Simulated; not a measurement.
## The PbSe/KCl superlattice along [001]: levels across the interface

Aim: core levels and layer-resolved states across the PbSe/KCl superlattice along [001]. Spin–orbit coupling is left out of the bands throughout.

Method: DFT, LDA, plane-wave PAW, default files, scalar-relativistic.

## (1) The structure

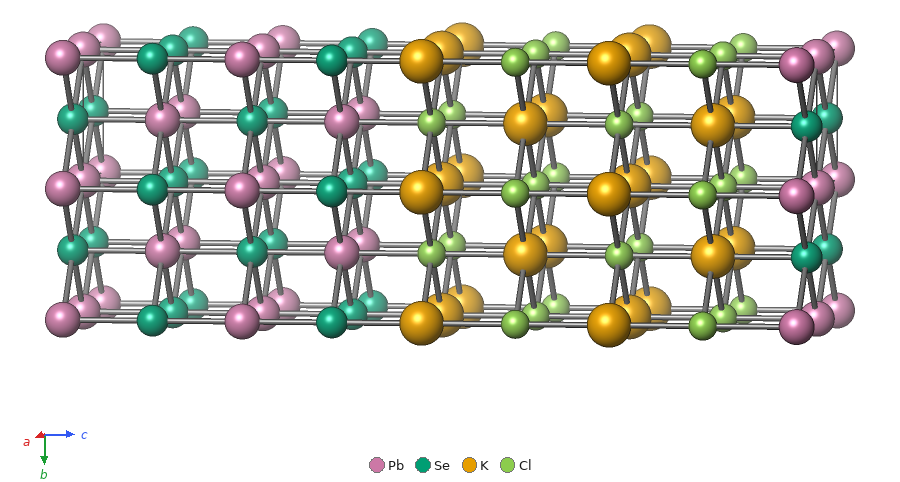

The cell as given, from the side, with the c axis across the page (lead pink, selenium teal, potassium orange, chlorine green). 2×2×1 cells are drawn. Some periodic images of atoms are drawn too.

The cell holds 16 atoms: 4 Pb, 4 Se, 4 K and 4 Cl. Cell: a = 4.389 Å, b = 4.389 Å, c = 24.828 Å, α = 90.0°, β = 90.0°, γ = 90.0°. It derives from PbSe and KCl. How the cell was made: superlattice; lower half PbSe; upper half KCl; 4 atomic planes a side; in-plane lattice 6.2071 Å as the cubic edge. The structure's axis is c.

## (2) Relaxing the atoms

Atoms near a foreign or missing neighbour move off the ideal sites, so they are relaxed first.

File input.yaml:

```yaml
crystal:
  lattice:
    - [4.3890966436, 0.0, 0.0]
    - [0.0, 4.3890966436, 0.0]
    - [0.0, 0.0, 24.82848]
  atoms:
    - { symbol: Pb, position: [0.0, 0.0, 0.0] }
    - { symbol: Se, position: [0.5, 0.5, 0.0] }
    - { symbol: Pb, position: [0.5, 0.5, 0.1222347884] }
    - { symbol: Se, position: [0.0, 0.0, 0.1222347884] }
    - { symbol: Pb, position: [0.0, 0.0, 0.2444695769] }
    - { symbol: Se, position: [0.5, 0.5, 0.2444695769] }
    - { symbol: Pb, position: [0.5, 0.5, 0.3667043653] }
    - { symbol: Se, position: [0.0, 0.0, 0.3667043653] }
    - { symbol: K, position: [0.0, 0.0, 0.4889391537] }
    - { symbol: Cl, position: [0.5, 0.5, 0.4889391537] }
    - { symbol: K, position: [0.5, 0.5, 0.6167043653] }
    - { symbol: Cl, position: [0.0, 0.0, 0.6167043653] }
    - { symbol: K, position: [0.0, 0.0, 0.7444695769] }
    - { symbol: Cl, position: [0.5, 0.5, 0.7444695769] }
    - { symbol: K, position: [0.5, 0.5, 0.8722347884] }
    - { symbol: Cl, position: [0.0, 0.0, 0.8722347884] }
kpoints:
  mp_grid: { grid: [6, 6, 1] }
scf:
  occupations: { method: fermi_dirac, width: 0.02 }
  n_extra_bands: 16
hamiltonian:
  xc: lda
  pseudopotentials: { kind: paw }
output:
  forces: true
relax:
  f_tol: 0.03
  max_steps: 40
  cell: { fix: [a, b, angles] }
```

On the command line:

```
$ dft run input.yaml --threads 4 --pin off --max-ram 10240MiB --backend cpu --events-out ev --progress --plain --runs-dir out
```

Numbers of over 12 decimals in the logs are rounded to 6 here.

What it wrote:

```text
scf.n_extra_bands = 16 over 92 filled bands (N_el = 184.0): the run solves 108 bands
Engine: dft, aarch64-unknown-linux-gnu
Pseudopotentials: kind: paw
Pseudopotential: Pb, paw, valence charge 14, recommended cutoff 420 eV (normal), Pb.paw
Pseudopotential: Se, paw, valence charge 16, recommended cutoff 420 eV (normal), Se.paw
Pseudopotential: K, paw, valence charge 9, recommended cutoff 420 eV (normal), K.paw
Pseudopotential: Cl, paw, valence charge 7, recommended cutoff 420 eV (normal), Cl.paw
Functional definition: SPW92
  exchange = slater_x
  correlation = pw_c
Crystal: 16 atoms, lattice volume = 478.300 Å³
Basis set: ecut = 420 eV, 9459 PW (Γ)
Bands: 108, of which v1, the nominal top of the filled ones, is band 92 counted from 1 (91 counted from 0)
Symmetry: 8 space group operations
Space group: P4mm (ITA 99), of the structure as read, at distance tolerance 7.8e-5 Å
k-points: 10 of 36
Non-local potential: Pb, projectors of the file, l = 0: 2, l = 1: 2, l = 2: 2, l = 3: 2
Non-local potential: Se, projectors of the file, l = 0: 2, l = 1: 2, l = 2: 3, l = 3: 1
Non-local potential: K, projectors of the file, l = 0: 3, l = 1: 2, l = 2: 2
Non-local potential: Cl, projectors of the file, l = 0: 2, l = 1: 2, l = 2: 2
PAW form: soft (Blöchl's): semilocal exchange-correlation on the pseudo side does not see the compensation charge
PAW frozen core: Pb, regenerated for the run's functional, and the local potential with it (the file was generated under x = pbe(κ = 0.804, μ = 0.219515), c = pbe(β = 0.066725))
PAW frozen core: Se, regenerated for the run's functional, and the local potential with it (the file was generated under x = pbe(κ = 0.804, μ = 0.219515), c = pbe(β = 0.066725))
PAW frozen core: K, regenerated for the run's functional, and the local potential with it (the file was generated under x = pbe(κ = 0.804, μ = 0.219515), c = pbe(β = 0.066725))
PAW frozen core: Cl, regenerated for the run's functional, and the local potential with it (the file was generated under x = pbe(κ = 0.804, μ = 0.219515), c = pbe(β = 0.066725))
PAW one-centre angular grid: Pb, 590 points (default); XC on 64 Gauss nodes
PAW one-centre angular grid: Se, 590 points (default); XC on 64 Gauss nodes
PAW one-centre angular grid: K, 110 points (default); XC on 64 Gauss nodes
PAW one-centre angular grid: Cl, 110 points (default); XC on 64 Gauss nodes
Initial density: superposition of atomic densities (neutral atoms: chi_scale 0, normalization atom), corrected by the library's trained network
Initial wavefunctions: pseudopotential atomic-orbital guess
Functional: x = slater, c = lda
SCF iter   1: F=—  HF=-78123.221382 eV  |F-HF|=—  |Δ(HF+E_count)|=         —  Δρ=5.75e-3  dr2=2.61e-1  ethr=1.77e-3  ⟨swp⟩=7.7  Hψ=4829  notcnv=0  defer=13
preconditioner: auto → Resta (q_TF=auto, 2.327 Å⁻¹)  ε∞=3.1  [insulator: Δε(μ)=0.879 eV  Ē_g=13.600 eV  σ=0.020 eV  W_gap=1.00  n_scr=114 (ndim 8)  ℏωp=19.8 eV  f_vac=0.088  D(μ)=0.00/eV (n_scr^D=0)  ε∞_Penn≈3.1]
SCF iter   2: F=—  HF=-78123.157990 eV  |F-HF|=—  |Δ(HF+E_count)|=   6.34e-2  Δρ=2.84e-3  dr2=4.43e-2  ethr=1.42e-4  ⟨swp⟩=2.4  Hψ=1536  notcnv=0  defer=97
SCF iter   3: F=—  HF=-78123.146690 eV  |F-HF|=—  |Δ(HF+E_count)|=   1.13e-2  Δρ=1.04e-3  dr2=1.82e-2  ethr=2.40e-5  ⟨swp⟩=3.0  Hψ=1299  notcnv=0  defer=97
SCF iter   4: F=—  HF=-78123.143681 eV  |F-HF|=—  |Δ(HF+E_count)|=   3.01e-3  Δρ=3.84e-4  dr2=1.60e-3  ethr=9.89e-6  ⟨swp⟩=2.0  Hψ=1160  notcnv=0  defer=97
SCF iter   5: F=—  HF=-78123.143343 eV  |F-HF|=—  |Δ(HF+E_count)|=   3.38e-4  Δρ=1.23e-4  dr2=1.38e-4  ethr=8.67e-7  ⟨swp⟩=3.1  Hψ=2094  notcnv=0  defer=96
SCF iter   6: F=—  HF=-78123.143325 eV  |F-HF|=—  |Δ(HF+E_count)|=   1.79e-5  Δρ=5.17e-5  dr2=2.89e-5  ethr=7.49e-8  ⟨swp⟩=2.0  Hψ=1904  notcnv=0  defer=96
SCF iter   7: F=—  HF=-78123.143189 eV  |F-HF|=—  |Δ(HF+E_count)|=   1.35e-4  Δρ=1.68e-5  dr2=7.89e-6  ethr=1.57e-8  ⟨swp⟩=2.0  Hψ=1904  notcnv=0  defer=96
SCF iter   8: F=—  HF=-78123.143189 eV  |F-HF|=—  |Δ(HF+E_count)|=   5.24e-7  Δρ=8.83e-6  dr2=1.95e-6  ethr=4.29e-9  ⟨swp⟩=2.0  Hψ=1181  notcnv=0  defer=96
SCF iter   9: F=—  HF=-78123.143189 eV  |F-HF|=—  |Δ(HF+E_count)|=   1.56e-7  Δρ=3.46e-6  dr2=1.23e-7  ethr=1.06e-9  ⟨swp⟩=2.0  Hψ=1087  notcnv=0  defer=96
SCF iter  10: F=-78123.143189 eV  HF=-78123.143189 eV  |F-HF|=3.10e-9  |Δ(HF+E_count)|=   3.27e-9  Δρ=1.04e-6  dr2=1.13e-8  ethr=5.43e-11  ⟨swp⟩=4.0  Hψ=3205  notcnv=0
SCF 1 converged in 10 iterations: F = -78123.143189 eV  dr2 = 1.13e-8
  greatest PAW one-centre occupation: 1.000 electrons in one spin orbital (limit 2), on the Se atom at site 5 (counted from 0), in its partial waves of l = 2
relax step   1: F+E_penalty+E_count = -78123.14318876 eV  Δ(F+E_penalty+E_count) = +0.000e0 eV  max|allowed force component| = 3.479e-1 eV/Å  Δτ_max = 0.0000 Å  P = -2.313 GPa  Ω = 478.300 Å³  fix = [a, b, alpha, beta, gamma]  reactions: a -2.657, b -2.657 GPa  (10 SCF iters, dr2 threshold 1.00e-7 eV, accepted)
Crystal: 16 atoms, lattice volume = 469.085 Å³
Basis set: ecut = 420 eV, 9217 PW (Γ)
Initial density: handed on by an earlier stage of this run
Initial wavefunctions: those handed on with the density
iter 1 solved again at ethr=1.46e-4 eV; its pass at ethr=3.10e-3 eV (dr2=2.68e-1 eV) is discarded
SCF iter   1: F=—  HF=-78123.326680 eV  |F-HF|=—  |Δ(HF+E_count)|=         —  Δρ=3.70e-3  dr2=2.69e-1  ethr=1.46e-4  ⟨swp⟩=3.6  Hψ=4936  notcnv=0
preconditioner: auto → Resta (q_TF=auto, 2.334 Å⁻¹)  ε∞=3.1  [insulator: Δε(μ)=0.995 eV  Ē_g=13.809 eV  σ=0.020 eV  W_gap=1.00  n_scr=114 (ndim 8)  ℏωp=20.0 eV  f_vac=0.073  D(μ)=0.00/eV (n_scr^D=0)  ε∞_Penn≈3.1]
SCF iter   2: F=—  HF=-78123.274115 eV  |F-HF|=—  |Δ(HF+E_count)|=   5.26e-2  Δρ=1.58e-3  dr2=3.99e-2  ethr=1.46e-4  ⟨swp⟩=4.6  Hψ=2346  notcnv=0  defer=36
SCF iter   3: F=—  HF=-78123.267074 eV  |F-HF|=—  |Δ(HF+E_count)|=   7.04e-3  Δρ=7.71e-4  dr2=1.09e-2  ethr=2.17e-5  ⟨swp⟩=3.1  Hψ=1646  notcnv=0  defer=89
SCF iter   4: F=—  HF=-78123.264939 eV  |F-HF|=—  |Δ(HF+E_count)|=   2.13e-3  Δρ=3.51e-4  dr2=9.64e-4  ethr=5.94e-6  ⟨swp⟩=2.3  Hψ=1455  notcnv=0  defer=89
SCF iter   5: F=—  HF=-78123.264558 eV  |F-HF|=—  |Δ(HF+E_count)|=   3.81e-4  Δρ=9.55e-5  dr2=6.12e-5  ethr=5.24e-7  ⟨swp⟩=2.3  Hψ=1945  notcnv=0  defer=89
SCF iter   6: F=—  HF=-78123.264541 eV  |F-HF|=—  |Δ(HF+E_count)|=   1.72e-5  Δρ=4.50e-5  dr2=9.78e-6  ethr=3.33e-8  ⟨swp⟩=2.0  Hψ=1920  notcnv=0  defer=90
SCF iter   7: F=—  HF=-78123.264543 eV  |F-HF|=—  |Δ(HF+E_count)|=   1.78e-6  Δρ=1.21e-5  dr2=5.66e-6  ethr=8.70e-10  ⟨swp⟩=4.6  Hψ=3730  notcnv=0
[...]
Crystal: 16 atoms, lattice volume = 467.757 Å³
iter 1 solved again at ethr=6.01e-5 eV; its pass at ethr=3.10e-3 eV (dr2=1.11e-1 eV) is discarded
SCF iter   1: F=—  HF=-78123.323622 eV  |F-HF|=—  |Δ(HF+E_count)|=         —  Δρ=3.74e-3  dr2=1.11e-1  ethr=6.01e-5  ⟨swp⟩=3.7  Hψ=4228  notcnv=0
preconditioner: auto → Resta (q_TF=auto, 2.335 Å⁻¹)  ε∞=3.1  [insulator: Δε(μ)=1.001 eV  Ē_g=13.752 eV  σ=0.020 eV  W_gap=1.00  n_scr=114 (ndim 8)  ℏωp=20.0 eV  f_vac=0.068  D(μ)=0.00/eV (n_scr^D=0)  ε∞_Penn≈3.1]
SCF iter   2: F=—  HF=-78123.297239 eV  |F-HF|=—  |Δ(HF+E_count)|=   2.64e-2  Δρ=1.60e-3  dr2=2.11e-2  ethr=6.01e-5  ⟨swp⟩=4.6  Hψ=1925  notcnv=0
SCF iter   3: F=—  HF=-78123.293722 eV  |F-HF|=—  |Δ(HF+E_count)|=   3.52e-3  Δρ=7.22e-4  dr2=5.83e-3  ethr=1.14e-5  ⟨swp⟩=4.2  Hψ=1842  notcnv=0
SCF iter   4: F=—  HF=-78123.292797 eV  |F-HF|=—  |Δ(HF+E_count)|=   9.25e-4  Δρ=2.78e-4  dr2=3.96e-4  ethr=3.17e-6  ⟨swp⟩=3.1  Hψ=1648  notcnv=0  defer=19
SCF iter   5: F=—  HF=-78123.292629 eV  |F-HF|=—  |Δ(HF+E_count)|=   1.68e-4  Δρ=4.95e-5  dr2=1.49e-5  ethr=2.15e-7  ⟨swp⟩=2.0  Hψ=1963  notcnv=0  defer=19
SCF iter   6: F=—  HF=-78123.292623 eV  |F-HF|=—  |Δ(HF+E_count)|=   5.38e-6  Δρ=2.64e-5  dr2=3.43e-6  ethr=8.70e-10  ⟨swp⟩=5.1  Hψ=4643  notcnv=0
SCF iter   7: F=-78123.292624 eV  HF=-78123.292624 eV  |F-HF|=6.11e-7  |Δ(HF+E_count)|=   9.77e-7  Δρ=7.62e-6  dr2=9.49e-7  ethr=8.70e-10  ⟨swp⟩=4.2  Hψ=3654  notcnv=0
SCF 3 converged in 7 iterations: F = -78123.292624 eV  dr2 = 9.49e-7
relax step   3: F+E_penalty+E_count = -78123.29262362 eV  Δ(F+E_penalty+E_count) = -2.808e-2 eV  max|allowed force component| = 4.187e-2 eV/Å  Δτ_max = 0.1240 Å  P = -1.593 GPa  Ω = 467.757 Å³  energy of the carried Pulay correction = +8.457e-4 eV  fix = [a, b, alpha, beta, gamma]  reactions: a -2.413, b -2.413 GPa  (7 SCF iters, dr2 threshold 1.60e-6 eV, accepted)
[...]
relax step   4: F+E_penalty+E_count = -78123.29372956 eV  Δ(F+E_penalty+E_count) = -1.106e-3 eV  max|allowed force component| = 9.601e-3 eV/Å  Δτ_max = 0.0235 Å  P = -1.609 GPa  Ω = 468.374 Å³  energy of the carried Pulay correction = +7.957e-4 eV  fix = [a, b, alpha, beta, gamma]  reactions: a -2.416, b -2.416 GPa  (7 SCF iters, dr2 threshold 1.10e-7 eV, accepted)
Initial wavefunctions: pseudopotential atomic-orbital guess (no wavefunctions were taken with the density)
iter 1 solved again at ethr=3.06e-8 eV; its pass at ethr=3.10e-3 eV (dr2=5.64e-5 eV) is discarded
SCF iter   1: F=—  HF=-78123.292843 eV  |F-HF|=—  |Δ(HF+E_count)|=         —  Δρ=2.30e-5  dr2=4.43e-7  ethr=3.06e-8  ⟨swp⟩=3.9  Hψ=7401  notcnv=0
preconditioner: auto → Resta (q_TF=auto, 2.335 Å⁻¹)  ε∞=3.1  [insulator: Δε(μ)=1.021 eV  Ē_g=13.745 eV  σ=0.020 eV  W_gap=1.00  n_scr=114 (ndim 8)  ℏωp=20.0 eV  f_vac=0.069  D(μ)=0.00/eV (n_scr^D=0)  ε∞_Penn≈3.1]
SCF iter   2: F=—  HF=-78123.292972 eV  |F-HF|=—  |Δ(HF+E_count)|=   1.29e-4  Δρ=1.18e-5  dr2=1.21e-7  ethr=2.41e-10  ⟨swp⟩=2.0  Hψ=2000  notcnv=0
SCF iter   3: F=—  HF=-78123.292972 eV  |F-HF|=—  |Δ(HF+E_count)|=   3.10e-8  Δρ=3.39e-6  dr2=3.00e-8  ethr=6.58e-11  ⟨swp⟩=2.0  Hψ=1317  notcnv=0
SCF iter   4: F=—  HF=-78123.292972 eV  |F-HF|=—  |Δ(HF+E_count)|=  1.46e-11  Δρ=8.78e-7  dr2=6.02e-9  ethr=1.63e-11  ⟨swp⟩=2.1  Hψ=1880  notcnv=0
SCF iter   5: F=—  HF=-78123.292972 eV  |F-HF|=—  |Δ(HF+E_count)|=  3.93e-10  Δρ=2.11e-7  dr2=5.06e-10  ethr=3.27e-12  ⟨swp⟩=2.0  Hψ=1168  notcnv=0
SCF iter   6: F=-78123.292972 eV  HF=-78123.292972 eV  |F-HF|=4.37e-11  |Δ(HF+E_count)|=  2.91e-11  Δρ=9.75e-8  dr2=8.22e-11  ethr=1.00e-12  ⟨swp⟩=4.0  Hψ=3211  notcnv=0
SCF 5 converged in 6 iterations: F = -78123.292972 eV  dr2 = 8.22e-11
relax step   5: F+E_penalty+E_count = -78123.29297193 eV  Δ(F+E_penalty+E_count) = +7.576e-4 eV  max|allowed force component| = 9.680e-3 eV/Å  Δτ_max = 0.0000 Å  P = -1.610 GPa  Ω = 468.374 Å³  fix = [a, b, alpha, beta, gamma]  reactions: a -2.416, b -2.416 GPa  stress off target by 2.95e-3 GPa on what of the cell is left free  SCF on the basis re-selected at this cell (its energy is not comparable with the rows above)  (6 SCF iters)
basis re-selected at this cell: Δ(F+E_penalty+E_count) = +7.576e-4 eV, ΔP = -0.001 GPa vs the last step (what re-selecting the basis moved, of the pressure what is left beyond the Pulay correction that the steps carried, after the strain that the cell walked since its last selection, with what the two solves' SCF thresholds leave and, on support functions, any second-order correction that the steps lacked; it is no m [...]
SCF converged after 6 iterations
Free energy (F): -78123.292972 eV
Harris-Foulkes:  -78123.292972 eV  (|F-HF|=4.37e-11)
Internal energy: -78123.292972 eV  (E = F + TS)
E sigma→0 (E₀):  -78123.292972 eV
Fermi energy:    6.206161 eV
--- Per-component energies (eV) ---
  E_band       = -2410.542463
  E_kinetic    = 3288.892544
  E_local      = -34247.985338  (includes V_loc(G=0)·N_el)
  E_nonlocal   = -758.711221
  E_hartree    = 15986.015387
  E_xc         = -2249.999598
  E_vxc        = -2072.010861  (∫ρ·V_xc dr)
  E_paw        = -53181.364399  (= ΣΔE_a)
  E_vpaw       = -592.756530  (= ΣTr[D̂ρ^β])
  E_aug_tail   = -0.001748  (compensation charges beyond the density's cutoff)
  E_ewald      = -6970.489161
  E_core_change = 10.350561  (= ΣΔE_core)
  E_smearing   = -0.000000  (= −TS)
  E_closure    = -0.000000  (closes the sum)
  Σ components = -78123.292972   (vs F -78123.292972, Δ=0.00e0)
--- Forces (eV/Å), atoms counted from 1 ---
  atom   1  Pb    -0.00000000     0.00000000     0.00257394
  atom   2  Se    -0.00000000     0.00000000     0.00806078
  atom   3  Pb     0.00000000    -0.00000000    -0.00967992
  atom   4  Se    -0.00000000     0.00000000     0.00080780
  atom   5  Pb    -0.00000000     0.00000000     0.00242719
  atom   6  Se    -0.00000000     0.00000000     0.00484473
  atom   7  Pb     0.00000000    -0.00000000    -0.00946627
  atom   8  Se    -0.00000000     0.00000000     0.00022097
  atom   9  K      0.00000000    -0.00000000    -0.00121875
  atom  10  Cl    -0.00000000     0.00000000     0.00704565
  atom  11  K      0.00000000    -0.00000000    -0.00179988
  atom  12  Cl    -0.00000000     0.00000000     0.00100283
  atom  13  K      0.00000000    -0.00000000    -0.00384235
  atom  14  Cl    -0.00000000     0.00000000     0.00379164
  atom  15  K      0.00000000    -0.00000000    -0.00759135
  atom  16  Cl    -0.00000000     0.00000000     0.00282448
  max |Σ_I F_I| component: 1.48e-6 eV/Å
--- Stress (GPa, compression-positive) ---
       -2.416150      -0.000000      -0.000000
       -0.000000      -2.416150       0.000000
       -0.000000       0.000000       0.002952
  P = ⅓ Tr σ = -1.6098 GPa (-16.098 kbar)
--- Relaxed structure (4 steps of the walk, 4 accepted, 1 SCFs on fresh bases) ---
  F+E_penalty+E_count = -78123.29297193 eV   max|allowed force component| = 9.680e-3 eV/Å   (the final SCF, on the basis selected at the relaxed cell)
  cell:  # Å, volume = 468.3736 Å³
    - [4.3890966436, 0.0, 0]
    - [0.0, 4.3890966436, 0.0]
    - [0, 0.0, 24.313199]
  atoms:
    - { symbol: Pb, position: [0, 0.0, -0.000819217] }
    - { symbol: Se, position: [0.5, 0.5, -0.00167284] }
    - { symbol: Pb, position: [0.5, 0.5, 0.117557] }
    - { symbol: Se, position: [0, 0.0, 0.117932] }
    - { symbol: Pb, position: [0, 0.0, 0.246453] }
    - { symbol: Se, position: [0.5, 0.5, 0.245988] }
    - { symbol: Pb, position: [0.5, 0.5, 0.364823] }
    - { symbol: Se, position: [0, 0.0, 0.365606] }
    - { symbol: K, position: [0, 0.0, 0.495855] }
    - { symbol: Cl, position: [0.5, 0.5, 0.494474] }
    - { symbol: K, position: [0.5, 0.5, 0.619536] }
    - { symbol: Cl, position: [0, 0.0, 0.620053] }
    - { symbol: K, position: [0, 0.0, 0.744461] }
    - { symbol: Cl, position: [0.5, 0.5, 0.743805] }
    - { symbol: K, position: [0.5, 0.5, 0.868185] }
    - { symbol: Cl, position: [0, 0.0, 0.869277] }
```

It took 70 s on 4 threads of Arm Neoverse V1, shared host; peak memory 1.4 GiB.

Step by step:

```
step  energy less that of the first step (eV)  largest force component (eV/Å)  pressure (GPa)  volume (Å³)
   1                                   0.0000                          0.3479           -2.31       478.30
   2                                  -0.1214                          0.1656           -1.48       469.09
   3                                  -0.1494                          0.0419           -1.59       467.76
   4                                  -0.1505                          0.0096           -1.61       468.37
  5*                                  -0.1498                          0.0097           -1.61       468.37
```

Relaxation steps marked * repeat the geometry before them on a plane-wave basis chosen anew for their cell, so energy and pressure can jump there.

The run keeps the 8 symmetry operations that it works with, so distortions that break them were not tested.

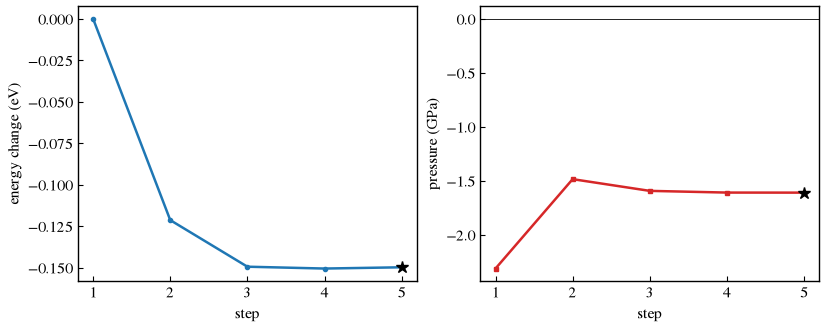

Energy and pressure along the relaxation. Stars mark steps on a basis chosen anew.

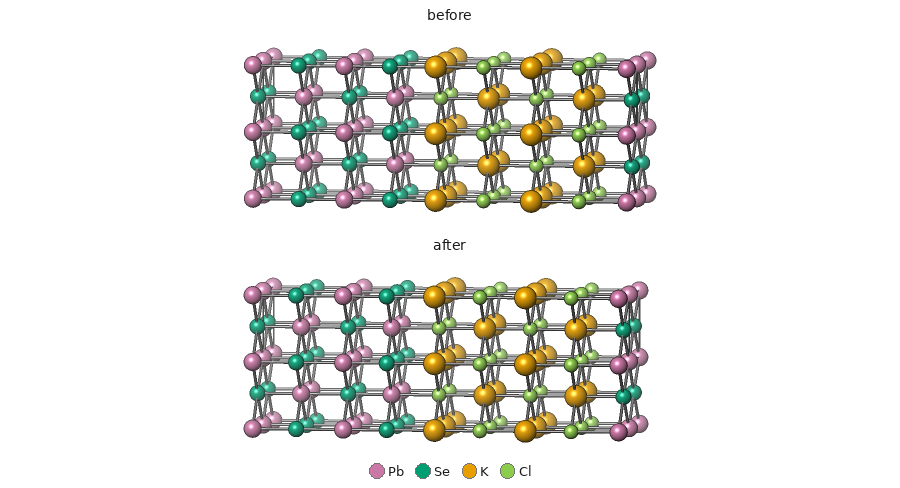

The structure before and after the relaxation, drawn at the same scale.

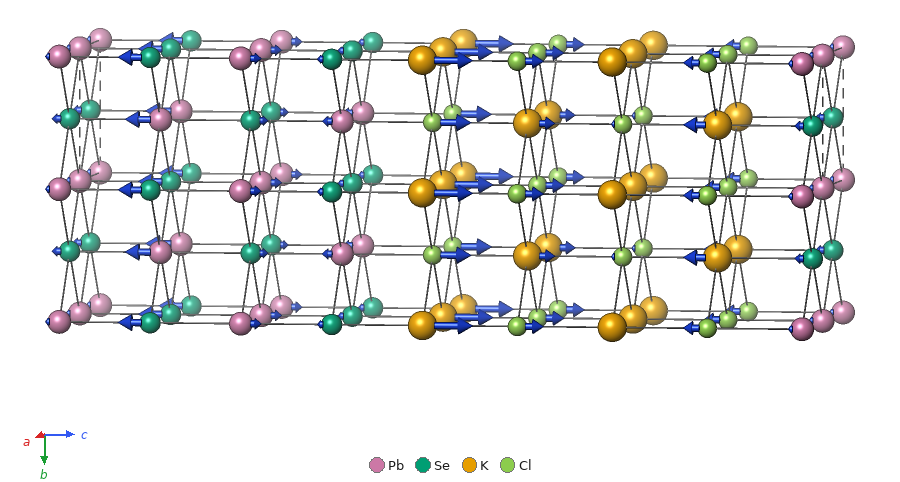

Displacements in the relaxation, exaggerated, measured against the changing cell; the longest in the cell stands for 0.17 Å. 2×2×1 cells are drawn. Some periodic images of atoms are drawn too.

```
     cell as run  before   after  change
           a (Å)   4.389   4.389  +0.0 %
           b (Å)   4.389   4.389  +0.0 %
           c (Å)  24.828  24.313  -2.1 %
volume (Å³/atom)   29.89   29.27  -2.1 %
```

The atoms that moved most (Å, as changes of fractional coordinates times the final cell):

```
atom     dx     dy      dz  length
  K9  0.000  0.000   0.168   0.168
Cl10  0.000  0.000   0.135   0.135
 Pb3  0.000  0.000  -0.114   0.114
 Se4  0.000  0.000  -0.105   0.105
 K15  0.000  0.000  -0.098   0.098
Cl12  0.000  0.000   0.081   0.081
Cl16  0.000  0.000  -0.072   0.072
 K11  0.000  0.000   0.069   0.069
```

Numbers from this step:

| Quantity | Value |
| --- | --- |
| free energy | -78123.2930 eV |
| Fermi energy | 6.206 eV |
| gap by band count | 1.021 eV |
| symmetry operations | 8 |
| pressure | -1.610 GPa |

The relaxation ends with a largest force component of 0.0097 eV/Å.

(Part 1 of 4 ends here.)

[Logs are printed without paths, hosts, clocks, repeated set-up lines and the standing remarks that a program may print on its own settings, such as how far it seeks lower states.]

[Hosts, paths, dates, database ids (printed as entryN), source tags and the programs' standing remarks are cut or masked in the printed files.]

[Maps of the electrostatic potential energy from the program leave out the sawtooth potential of an applied field or a dipole correction, so their vacuum need not be flat; work functions include it.]
